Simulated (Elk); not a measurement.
## RbScS2: what the settings do to the optical spectrum

How far do the settings move the optical read-outs of RbScS2?

Main program and level: Elk 11.2.3 (patched build); DFT, PBE, all-electron APW+lo, Dirac cores, scalar-relativistic bands, independent-particle optical response without local fields.

### 1. The structure

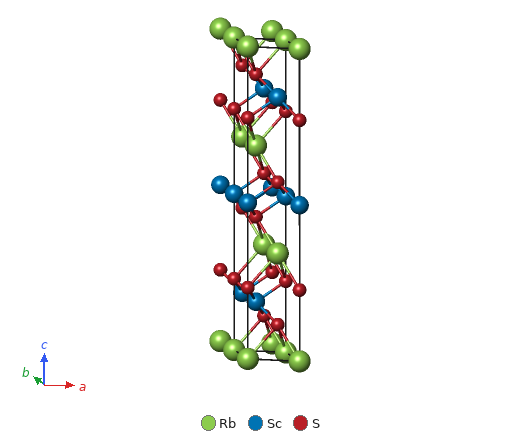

The cell as given, slightly off an axis (rubidium green, scandium blue, sulfur red). 1×2×1 cells are drawn. This picture shows the conventional cell, with its axes. Bonds to atoms that aren't drawn are left out. Some periodic images of atoms are drawn too.

Structure file:

```cif
data_structure
_symmetry_space_group_name_H-M 'P 1'
_symmetry_Int_Tables_number 1
_cell_length_a 7.8691
_cell_length_b 7.8691
_cell_length_c 7.8691
_cell_angle_alpha 28.169
_cell_angle_beta 28.169
_cell_angle_gamma 28.169
_cell_volume 95.93
loop_
_atom_site_label
_atom_site_type_symbol
_atom_site_fract_x
_atom_site_fract_y
_atom_site_fract_z
_atom_site_occupancy
Rb1 Rb 0.00000 0.00000 0.00000 1
Sc2 Sc 0.50000 0.50000 0.50000 1
S3 S 0.77189 0.77189 0.77189 1
S4 S 0.22811 0.22811 0.22811 1
```

### 2. Ground state

First the ground state: is it a metal or has it a gap?

This step: DFT, PBE, all-electron APW+lo, Dirac cores, scalar-relativistic bands, ground state (Elk 11.2.3 (patched build)).

Contents of elk.in:

```
tasks
  0
  120

xctype
  20

nempty
  14

lorbcnd
  .true.

rgkmax
  7.0

swidth
  0.0018375

maxscl
  100

epsengy
  1e-05

sppath
  './'

avec
  3.618731042377 2.089275341441 14.271211693174
  -3.618731042377 2.089275341441 14.271211693174
  0.000000000000 -4.178550682883 14.271211693174

atoms
  3
  'Rb.in'
  1
  0.000000000000 0.000000000000 0.000000000000   0.000 0.000 0.000
  'Sc.in'
  1
  0.500000000000 0.500000000000 0.500000000000   0.000 0.000 0.000
  'S.in'
  2
  0.771890000000 0.771890000000 0.771890000000   0.000 0.000 0.000
  0.228110000000 0.228110000000 0.228110000000   0.000 0.000 0.000

ngridk
  10 10 10
```

Command:

```console
OMP_NUM_THREADS=4 elk
```

Numbers of over 12 decimals in the logs are rounded to 6 here.

Output:

```text
┌─────────────────────────┐
│ Elk code version 11.2.3 │
└─────────────────────────┘

All units are atomic (Hartree, Bohr, etc.)

┌─────────────────────────────────────────────────┐
│ Ground-state run starting from atomic densities │
└─────────────────────────────────────────────────┘

Lattice vectors :
   3.618731042       2.089275341       14.27121169
  -3.618731042       2.089275341       14.27121169
   0.000000000      -4.178550683       14.27121169

Reciprocal lattice vectors :
  0.8681475956      0.5012252480      0.1467566418
[...]
interstitial                :    6.345133839
 muffin-tins (core leakage)
  species : 1 (Rb)
[...]
species : 2 (Sc)
[...]
species : 3 (S)
   atom 1                    :    14.58763531     (  0.7072784487E-04)
   atom 2                    :    14.58763531     (  0.7072784487E-04)
 total in muffin-tins        :    83.65486616
 total calculated charge     :    89.99873755
 total charge                :    90.00000000
 error                       :   0.1262446875E-02

┌──────────────────────────────┐
│ Self-consistent loop stopped │
└──────────────────────────────┘

Wrote STATE.OUT
[key lines of the parts left out:]
total energy                :     -4544.3546596948
```

It took 63 s on 4 threads of Arm Neoverse V2, shared host; peak memory 0.3 GiB.

Read-outs, printed or worked out from the files:

```
total energy           : -4544 Ha
Fermi energy           : 5.001 eV
DOS at the Fermi level : 2.43e-8 states/eV/cell
gap on the k-mesh      : 1.741 eV
direct gap on the mesh : 2.498 eV
```

There is a gap, 1.74 eV on this mesh (points off the mesh can give less), so no carriers' term is needed.

### 3. Independent particles

The spectrum is a sum over vertical transitions between filled and empty bands at the fixed density, so many empty bands are needed.

This step: DFT, PBE, all-electron APW+lo, Dirac cores, scalar-relativistic bands, independent-particle optical response without local fields (Elk 11.2.3 (patched build)).

Changes to elk.in since step 2:

```diff
@@ -1,4 +1,7 @@
 tasks
-  0
-  120
+  121
+
+optcomp
+  1 1
+  3 3
 
@@ -17,9 +20,7 @@
 swidth
-  0.0018375
+  0.0055124
 
-maxscl
-  100
-
-epsengy
-  1e-05
+wplot
+  400 100 0
+  0.0 0.80849
```

Command:

```console
OMP_NUM_THREADS=4 elk
```

Output:

```text
┌─────────────────────────────────┐
│ Elk code version 11.2.3 started │
└─────────────────────────────────┘

Info(readinput): the functional depends on the density's gradient
 muffin-tin radial points multiplied by    2.00000
 (not where nrmtscf is given)

┌────────────────────┐
│ Current task : 121 │
└────────────────────┘

Info(dielectric):
 dielectric tensor written to EPSILON_ij.OUT
 optical conductivity written to SIGMA_ij.OUT
 for components
  i = 1, j = 1
  i = 3, j = 3

┌──────────────────┐
│ Elk code stopped │
└──────────────────┘
```

Wall time 7.7 s (4 threads); peak memory 0.07 GiB; 31 s of CPU time.

Read-outs, printed or worked out from the files:

| Quantity | Value |
| --- | --- |
| electronic dielectric constant ε∞, mean over x, y and z (by symmetry where fewer were run) | 6.167 |
| main peak of Im epsilon, first axis | 2.917 eV |

The Im ε has structure finer than the step of the table below, so its rows give means over 1 eV, whole bins alone (the curve runs from 0 to 21.9 eV). Peaks (eV: height): E ∥ x 2.9: 7.73, 4.8: 7.19, 7.6: 3.98; E ∥ z 4.8: 7.18, 7.5: 5.95.

Values under the direct gap are tails of Lorentzian lines. Table of Im ε by photon energy; means over each step:

| photon energy (eV) | E ∥ x | E ∥ z |
| --- | --- | --- |
| 1 | 0.119 | 0.0683 |
| 2 | 0.802 | 0.336 |
| 3 | 6.35 | 2.95 |
| 4 | 4.91 | 3.85 |
| 5 | 6.58 | 6.03 |
| 6 | 5.11 | 4.74 |
| 7 | 3.02 | 4.74 |
| 8 | 3.29 | 5.18 |
| 9 | 2.81 | 3.10 |
| 10 | 2.57 | 2.64 |
| 11 | 2.07 | 2.20 |
| 12 | 1.76 | 1.68 |
| 13 | 1.49 | 1.27 |
| 14 | 1.34 | 1.02 |
| 15 | 1.58 | 0.846 |
| 16 | 1.21 | 0.741 |
| 17 | 1.06 | 1.01 |
| 18 | 1.02 | 1.14 |
| 19 | 0.832 | 1.22 |
| 20 | 0.481 | 0.670 |
| 21 | 0.413 | 0.562 |

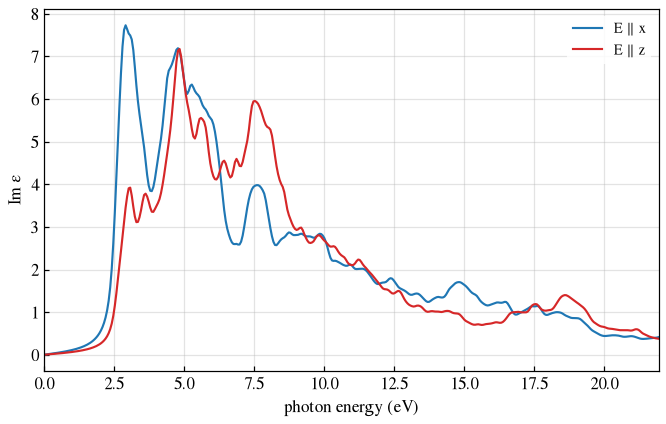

Im ε, plotted against photon energy.

### 4. RPA with local fields

The induced potential is part of this response.

This step: DFT, PBE, all-electron APW+lo, Dirac cores, scalar-relativistic bands, RPA, optical limit (Elk 11.2.3 (patched build)).

Changes to elk.in since step 3:

```diff
@@ -1,3 +1,9 @@
 tasks
-  121
+  320
+
+fxctype
+  1
+
+gmaxrf
+  2.2
```

Command:

```console
OMP_NUM_THREADS=4 elk
```

Output:

```text
┌─────────────────────────────────┐
│ Elk code version 11.2.3 started │
└─────────────────────────────────┘

Info(readinput): the functional depends on the density's gradient
 muffin-tin radial points multiplied by    2.00000
 (not where nrmtscf is given)

┌────────────────────┐
│ Current task : 320 │
└────────────────────┘
```

Run time: 18 min. Hardware: 4 threads; peak memory 0.31 GiB.

The run was cut off at its time limit.

### 5. ALDA kernel

ALDA on top of RPA lets exchange and correlation respond too.

This step: DFT, PBE, all-electron APW+lo, Dirac cores, scalar-relativistic bands, linear-response TDDFT with the ALDA kernel, optical limit (Elk 11.2.3 (patched build)).

Changes to elk.in since step 4:

```diff
@@ -4,3 +4,3 @@
 fxctype
-  1
+  3
```

Command:

```console
OMP_NUM_THREADS=4 elk
```

Output:

```text
┌─────────────────────────────────┐
│ Elk code version 11.2.3 started │
└─────────────────────────────────┘

Info(readinput): the functional depends on the density's gradient
 muffin-tin radial points multiplied by    2.00000
 (not where nrmtscf is given)

Info(elk): several copies of Elk may be running in this path
(this could be intentional, or result from a previous crash,
 or arise from an incorrect MPI compilation)

┌────────────────────┐
│ Current task : 320 │
└────────────────────┘
```

The job ended after 18 min (4 threads; peak memory 0.31 GiB).

The run was cut off at its time limit.

### 6. Loss at finite momentum

At finite momentum transfer the loss function −Im 1/ε shows plasmons and single-particle transitions.

This step: DFT, PBE, all-electron APW+lo, Dirac cores, scalar-relativistic bands, RPA, finite momentum transfer (Elk 11.2.3 (patched build)).

Changes to elk.in since step 5:

```diff
@@ -4,3 +4,3 @@
 fxctype
-  3
+  1
 
@@ -9,5 +9,4 @@
 
-optcomp
-  1 1
-  3 3
+vecql
+  0.200000000000 0.000000000000 0.000000000000
 
@@ -30,3 +29,3 @@
   400 100 0
-  0.0 0.80849
+  0.0 1.10248
```

Command:

```console
OMP_NUM_THREADS=4 elk
```

Output:

```text
┌─────────────────────────────────┐
│ Elk code version 11.2.3 started │
└─────────────────────────────────┘

Info(readinput): the functional depends on the density's gradient
 muffin-tin radial points multiplied by    2.00000
 (not where nrmtscf is given)

Info(elk): several copies of Elk may be running in this path
(this could be intentional, or result from a previous crash,
 or arise from an incorrect MPI compilation)

┌────────────────────┐
│ Current task : 320 │
└────────────────────┘
```

The job ended after 18 min (4 threads; peak memory 0.31 GiB).

The run was cut off at its time limit.

### 7. Summary of results

| Property | Result |
| --- | --- |
| electronic dielectric constant ε∞, mean over x, y and z (by symmetry where fewer were run) (independent particles) | 6.17 |
| main peak of Im epsilon, first axis | 2.92 eV |

**Reading.** On the mesh the gap is 1.74 eV and the least direct gap 2.50 eV, so on this mesh the band edges lie at different points. Excitons and phonon-assisted transitions are missing, and so are local fields; PBE gaps are as a rule too small, which pulls the onset down and ε∞ up. The sum runs over mesh points, so small or evenly spaced maxima can still be ripples of the mesh. Besides steps told in other documents, this task had 3 steps that ran out of time; those not told in a step above aren't shown.

[Machine, clock and banner lines and Python warnings are left out of the logs.]

[Logs are printed without paths, hosts, clocks, repeated set-up lines and the standing remarks that a program may print on its own settings, such as how far it seeks lower states.]

[Hosts, paths, dates, database ids (printed as entryN), source tags and the programs' standing remarks are cut or masked in the printed files.]
